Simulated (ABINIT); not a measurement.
## A GW chain in ABINIT: NbAgO3 (Pm-3m)

How does a plane-wave GW calculation on NbAgO3 (Pm-3m) run from the first input to the gap?

Main program and level: ABINIT 10.8.3; LDA and many-body steps on it, plane waves.

### 1. Starting point

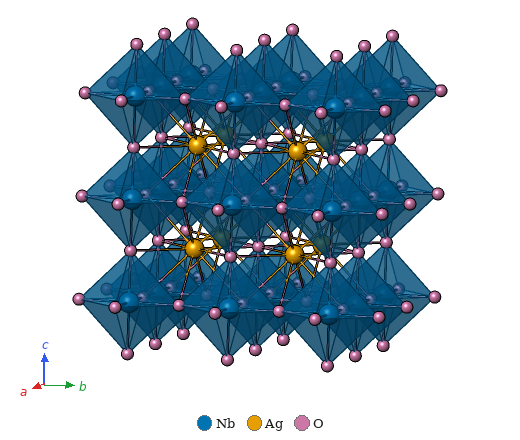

The cell as given, slightly off an axis (niobium blue, silver orange, oxygen pink). 2×2×2 cells are drawn. Some periodic images of atoms are drawn too.

The cell and positions are those that the Materials Project relaxed with its own functionals (PBE, PBE+U or r2SCAN), kept fixed.

### 2. Ground state

This step: ABINIT 10.8.3; DFT, LDA, plane waves, norm-conserving pseudopotentials.

The ground-state density comes first.

The input, run.abi:

```
acell 3*1.0 Angstrom
rprim 
  4.023986000000 0.000000000000 0.000000000000
  0.000000000000 4.023986000000 0.000000000000
  0.000000000000 0.000000000000 4.023986000000
ntypat 3
znucl 41 47 8
natom 5
typat 1 2 3 3 3
xred 
  0.000000000000 0.000000000000 0.000000000000
  0.500000000000 0.500000000000 0.500000000000
  0.500000000000 0.000000000000 0.000000000000
  0.000000000000 0.500000000000 0.000000000000
  0.000000000000 0.000000000000 0.500000000000
pp_dirpath "pseudos"
pseudos "Nb.upf, Ag.upf, O.upf"
ecut 39
ngkpt 6 6 6
nshiftk 1
shiftk 0 0 0
kptopt 1
chksymbreak 0
nband 31
occopt 1
tolvrs 1e-10
nstep 60
prtwf 0
optforces 0
optstress 0
indata_prefix "in"
outdata_prefix "out"
tmpdata_prefix "tmp"
```

On the command line:

```sh
OMP_NUM_THREADS=1 mpirun -n 4 abinit run.abi > log
```

Numbers of over 12 decimals in the logs are rounded to 6 here.

The program printed:

```text
.Version 10.8.3 of ABINIT. v10.8.2 released Aug 2026.

 Symmetries : space group Pm -3 m (#221); Bravais cP (primitive cubic)
================================================================================
 Values of the parameters that define the memory need of the present run
     intxc =       0    ionmov =       0      iscf =       7    lmnmax =       6
     lnmax =       6     mgfft =      45  mpssoang =       3    mqgrid =    3001
     natom =       5  nloc_mem =       1    nspden =       1   nspinor =       1
    nsppol =       1      nsym =      48    n1xccc =    2501    ntypat =       3
    occopt =       1   xclevel =       1
-    mband =          31        mffmem =           1         mkmem =           5
       mpw =        5141          nfft =       91125          nkpt =          20
================================================================================
  Rough estimation (10% accuracy) of disk space for files :
================================================================================

--------------------------------------------------------------------------------
------------- Echo of variables that govern the present computation ------------
--------------------------------------------------------------------------------
 -outvars: echo values of preprocessed input variables --------
            acell      1.8897261259E+00  1.8897261259E+00  1.8897261259E+00 Bohr

      chksymbreak           0
             ecut      3.90000000E+01 Hartree
-          fftalg         312

              ixc       -1012
              kpt      0.00000000E+00  0.00000000E+00  0.00000000E+00
                       1.66666667E-01  0.00000000E+00  0.00000000E+00
                       3.33333333E-01  0.00000000E+00  0.00000000E+00
                       5.00000000E-01  0.00000000E+00  0.00000000E+00
                       1.66666667E-01  1.66666667E-01  0.00000000E+00
                       3.33333333E-01  1.66666667E-01  0.00000000E+00
                       5.00000000E-01  1.66666667E-01  0.00000000E+00
                       3.33333333E-01  3.33333333E-01  0.00000000E+00
                       5.00000000E-01  3.33333333E-01  0.00000000E+00
   [... 9 further rows ...]
                       5.00000000E-01  5.00000000E-01  3.33333333E-01
                       5.00000000E-01  5.00000000E-01  5.00000000E-01
         kptrlatt        6    0    0      0    6    0      0    0    6
          kptrlen      4.56253888E+01
P           mkmem           5
            natom           5
            nband          31
            ngfft          45      45      45
             nkpt          20
            nstep          60
             nsym          48
           ntypat           3
              occ      2.000000  2.000000  2.000000  2.000000  2.000000  2.000000
                       2.000000  2.000000  2.000000  2.000000  2.000000  2.000000
                       2.000000  2.000000  2.000000  2.000000  2.000000  2.000000
                       2.000000  2.000000  2.000000  2.000000  2.000000  2.000000
                       2.000000  0.000000  0.000000  0.000000  0.000000  0.000000
                       0.000000
        optforces           0
        optstress           0
            prtwf           0
            rprim      4.0239860000E+00  0.0000000000E+00  0.0000000000E+00
[...]
spgroup         221

           tolvrs      1.00000000E-10

             xred      0.0000000000E+00  0.0000000000E+00  0.0000000000E+00
[...]
znucl       41.00000   47.00000    8.00000

================================================================================

 chkinp: Checking input parameters for consistency.

================================================================================
== DATASET  1 ==================================================================
-   mpi_nproc: 4, omp_nthreads: 1 (-1 if OMP is not activated)

--- !DatasetInfo
iteration_state: {dtset: 1, }
dimensions: {natom: 5, nkpt: 20, mband: 31, nsppol: 1, nspinor: 1, nspden: 1, mpw: 5141, }
cutoff_energies: {ecut:  39.0, pawecutdg:  -1.0, }
electrons: {nelect:   5.00000000E+01, charge:   0.00000000E+00, occopt:   1.00000000E+00, tsmear:   1.00000000E-02, }

 Real(R)+Recip(G) space primitive vectors, cartesian coordinates (Bohr,Bohr^-1):
 R(1)=  7.6042315  0.0000000  0.0000000  G(1)=  0.1315057  0.0000000  0.0000000
 R(2)=  0.0000000  7.6042315  0.0000000  G(2)=  0.0000000  0.1315057  0.0000000
 R(3)=  0.0000000  0.0000000  7.6042315  G(3)=  0.0000000  0.0000000  0.1315057
 Unit cell volume ucvol=  4.3970964E+02 bohr^3
 Angles (23,13,12)=  9.00000000E+01  9.00000000E+01  9.00000000E+01 degrees

 getcut: wavevector=  0.0000  0.0000  0.0000  ngfft=  45  45  45
         ecut(hartree)=     39.000   => boxcut(ratio)=   2.05826

--- Pseudopotential description ------------------------------------------------
- Nb Generated using ONCVPSP code by D. R. Hamann
- 41.00000  13.00000  180309                  znucl, zion, pspdat
12 -1012 2 -1 1640                            pspcod,pspxc,lmax,lloc,mmax
     nproj     2     2     2
  pspatm : epsatm=   15.61732872
         --- l  ekb(1:nproj) -->
[...]
pspatm: atomic psp has been read  and splines computed

- Ag Generated using ONCVPSP code by D. R. Hamann
- 47.00000  19.00000  180309                  znucl, zion, pspdat
12 -1012 2 -1 1484                            pspcod,pspxc,lmax,lloc,mmax
     nproj     2     2     2
  pspatm : epsatm=   27.75151743
         --- l  ekb(1:nproj) -->
[...]
pspatm: atomic psp has been read  and splines computed

- O Generated using ONCVPSP code by D. R. Hamann
-  8.00000   6.00000  201201                  znucl, zion, pspdat
12 -1012 2 -1 926                             pspcod,pspxc,lmax,lloc,mmax
     nproj     2     2     1
  pspatm : epsatm=    6.27558587
         --- l  ekb(1:nproj) -->
[...]
2   -1.033686
 pspatm: atomic psp has been read  and splines computed

   3.10978019E+03                                ecore*ucvol(ha*bohr**3)
--------------------------------------------------------------------------------

_setup2: Arith. and geom. avg. npw (full set) are    5112.764    5112.742

================================================================================

--- !BeginCycle
iteration_state: {dtset: 1, }
solver: {iscf: 7, nstep: 60, nline: 4, wfoptalg: 0, }
tolerances: {tolvrs: 1.00E-10, }

     iter   Etot(hartree)      deltaE(h)  residm     vres2
 ETOT  1  -265.97125285407    -2.660E+02 1.945E-01 2.693E+03
 ETOT  2  -262.75320684493     3.218E+00 7.180E-02 1.302E+04
 ETOT  3  -266.82880093602    -4.076E+00 2.713E-02 5.492E+02
 ETOT  4  -266.89221318789    -6.341E-02 4.125E-02 2.596E+02
 ETOT  5  -266.90266980823    -1.046E-02 2.274E-03 1.881E+02
 ETOT  6  -266.93848040897    -3.581E-02 3.170E-03 8.169E+00
 ETOT  7  -266.94079829122    -2.318E-03 6.980E-04 1.218E-01
 ETOT  8  -266.94076231891     3.597E-05 3.363E-04 2.705E-01
 ETOT  9  -266.94080905058    -4.673E-05 2.226E-04 4.209E-03
 ETOT 10  -266.94080966346    -6.129E-07 1.847E-04 6.937E-05
 ETOT 11  -266.94080968771    -2.425E-08 1.158E-04 1.345E-07
 ETOT 12  -266.94080968771    -3.013E-12 9.114E-05 2.716E-07
 ETOT 13  -266.94080968777    -5.201E-11 5.667E-05 8.144E-10
 ETOT 14  -266.94080968777    -7.844E-12 4.442E-05 9.082E-13

 At SCF step   14       vres2   =  9.08E-13 < tolvrs=  1.00E-10 =>converged.

--- !ResultsGS
iteration_state: {dtset: 1, }
comment   : Summary of ground state results
lattice_vectors:
- [  7.6042315,   0.0000000,   0.0000000, ]
- [  0.0000000,   7.6042315,   0.0000000, ]
- [  0.0000000,   0.0000000,   7.6042315, ]
lattice_lengths: [   7.60423,    7.60423,    7.60423, ]
lattice_angles: [ 90.000,  90.000,  90.000, ] # degrees, (23, 13, 12)
lattice_volume:   4.3970964E+02
convergence: {deltae: -7.844E-12, res2:  9.082E-13, residm:  4.442E-05, diffor:  0.000E+00, }
etotal    :  -2.66940810E+02
entropy   :   0.00000000E+00
fermie    :   2.14156995E-01
cartesian_stress_tensor: null
pressure_GPa: null
xred      :
- [  0.0000E+00,   0.0000E+00,   0.0000E+00, Nb]
- [  5.0000E-01,   5.0000E-01,   5.0000E-01, Ag]
- [  5.0000E-01,   0.0000E+00,   0.0000E+00,  O]
- [  0.0000E+00,   5.0000E-01,   0.0000E+00,  O]
- [  0.0000E+00,   0.0000E+00,   5.0000E-01,  O]
cartesian_forces: null
force_length_stats: {min: null, max: null, mean: null, }

 Integrated electronic density in atomic spheres:
 ------------------------------------------------
 Atom  Sphere_radius  Integrated_density
[...]
================================================================================

 ----iterations are completed or convergence reached----

 Mean square residual over all n,k,spin=   12.099E-08; max=  44.418E-06
 reduced coordinates (array xred) for    5 atoms
       0.000000000000      0.000000000000      0.000000000000
       0.500000000000      0.500000000000      0.500000000000
       0.500000000000      0.000000000000      0.000000000000
       0.000000000000      0.500000000000      0.000000000000
       0.000000000000      0.000000000000      0.500000000000
 rms dE/dt=  0.0000E+00; max dE/dt=  0.0000E+00; dE/dt below (all hartree)
    1       0.000000000000      0.000000000000      0.000000000000
    2       0.000000000000      0.000000000000      0.000000000000
    3       0.000000000000      0.000000000000      0.000000000000
    4       0.000000000000      0.000000000000      0.000000000000
    5       0.000000000000      0.000000000000      0.000000000000

 cartesian coordinates (angstrom) at end:
    1      0.000000     0.000000     0.000000
    2      2.011993     2.011993     2.011993
    3      2.011993     0.000000     0.000000
    4      0.000000     2.011993     0.000000
    5      0.000000     0.000000     2.011993
 length scales=  1.889726125908  1.889726125908  1.889726125908 bohr
              =  1.000000000000  1.000000000000  1.000000000000 angstroms
 prteigrs : about to open file out_EIG
 Fermi (or HOMO) energy (hartree) =   0.21416   Average Vxc (hartree)=  -0.44038
 Eigenvalues (hartree) for nkpt=  20  k points:
 kpt#   1, nband= 31, wtk=  0.00463, kpt=  0.0000  0.0000  0.0000 (reduced coord)
  -3.05157   -1.81064   -1.71387   -1.71387   -1.71387   -0.93303   -0.93303   -0.93303
  -0.41798   -0.39664   -0.39664    0.10770    0.10770    0.10770    0.15233    0.15233
   0.15515    0.15515    0.15515    0.16501    0.16501    0.16501    0.17375    0.17375
   0.17375    0.26780    0.26780    0.26780    0.26939    0.39725    0.39725
 prteigrs : prtvol=0 or 1, do not print more k-points.

--- !EnergyTerms
iteration_state     : {dtset: 1, }
comment             : Components of total free energy in Hartree
kinetic             :  1.03861638310258E+02
hartree             :  6.19266877515899E+01
xc                  : -4.82323477290264E+01
Ewald energy        : -1.82498249002306E+02
psp_core            :  7.07234938100159E+00
local_psp           : -2.06635366149742E+02
non_local_psp       : -2.43552224954894E+00
total_energy        : -2.66940809687773E+02
total_energy_eV     : -7.26382947722890E+03
band_energy         : -2.43342393724172E+01

== END DATASET(S) ==============================================================
================================================================================

 -outvars: echo values of variables after computation  --------
           etotal     -2.6694080969E+02
            nband          31
             nkpt          20
          spgroup         221
 [... the other variables as echoed above ...]

 Calculation completed.
```

Elapsed: 40 s, on 4 MPI ranks of Arm Neoverse V2, shared host; peak memory 0.36 GiB; 2.7 min of CPU time.

This step gave:

* total energy: -7263.8295 eV
* gap: 1.309 eV
* k of the valence top: 0.5, 0.5, 0
* k of the conduction bottom: 0.5, 0, 0
* least direct gap: 1.513 eV

The gap is indirect, with the least direct gap 0.20 eV higher.

(Continued in part 2 of 3.)

[Paths, hosts, dates, memory and timing lines, banners, echoed tables and standing remarks are left out of the program output.]

[Logs are printed without paths, hosts, clocks, repeated set-up lines and the standing remarks that a program may print on its own settings, such as how far it seeks lower states.]

[Runs of the session that timed out or met a known fault of the program may be left out.]

[Hosts, paths, dates, database ids (printed as entryN), source tags and the programs' standing remarks are cut or masked in the printed files.]

[G0W0 gaps are taken among the corrected bands and points alone; a level outside them can change the order at an edge.]

[Where the unnamed code stands beside ABINIT at settings called matched, ABINIT's density can come from a denser mesh and the files from another edition; pairs whose starting gaps differed by over 0.03 eV were left out, so agreement reads better than it is.]
